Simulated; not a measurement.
# Magnetic order in a calculation of LuFe₂Si₂

LuFe₂Si₂, tetragonal, space group I4/mmm (No. 139). Collinear spins, PBE. Red arrows stand for moments up, blue ones for moments down; the arrows' direction in space is only a way to draw them. Other atoms are drawn small. Thin lines mark a cell that repeats in the calculation.

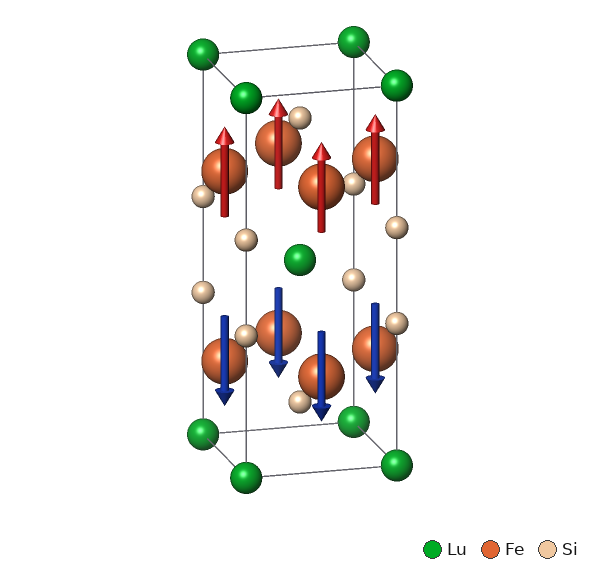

The Fe atoms carry 0.65 μB each, as the program attributes them to the atoms. Counted once each, as many moments point up as down, so the order is antiferromagnetic; the picture shows some atoms more than once. Seen from any one Fe atom, all four Fe at 2.72 Å are parallel; all four Fe at 3.84 Å are parallel; both Fe at 4.86 Å are antiparallel. Whether this order is the lowest in energy takes runs of other orders to tell.

Run time: 1.7 min on 4 threads of Intel Xeon Platinum 8375C at 2.90GHz (Ice Lake), shared host (SCF, PBE, spin-polarised, LuFe2Si2, 10 atoms, k-mesh 7×14×14, cutoff 420 eV).
